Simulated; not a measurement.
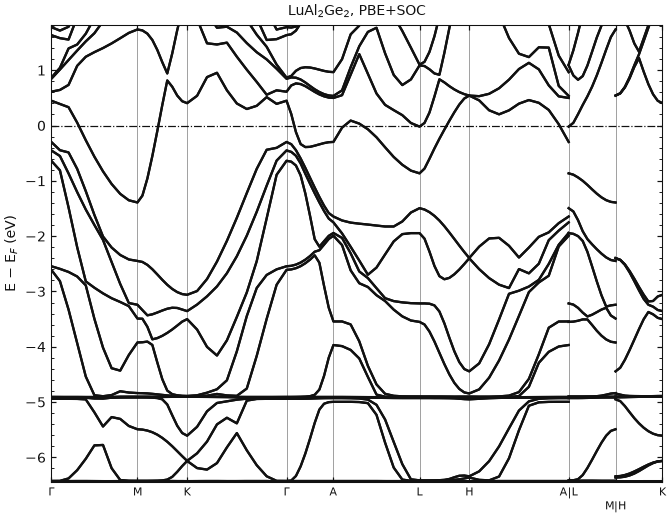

Band structure. Energies are counted from the Fermi level.

> Which Bravais lattice do the labels of the path belong to?

A hexagonal (primitive) lattice: the path Γ–M–K–Γ–A–L–H–A|L–M|H–K runs through the special points of its Brillouin zone.

Structure: LuAl₂Ge₂, space group P-3m1, 5 atoms in the cell, LuAl2Ge2 type.

Level of theory: DFT PBE, spin-orbit coupling, plane waves, PAW, 8×8×4 k mesh, 420 eV cutoff, Gaussian smearing of 0.05 eV.

> Metal, semiconductor or insulator?

A metal: bands cross the Fermi level along this path.

> Which levels at Γ lie nearest to the Fermi level?

At Γ the nearest levels lie 0.30 eV below and 0.45 eV above the Fermi level.

A run of the PBE single point with spin-orbit coupling behind this (5 atoms in its input) needed 50 s on 8 threads of AMD EPYC 7R43 (Zen 3), with a peak memory of 1.7 GiB. The host was shared, so the time is rough. The program was a development build.
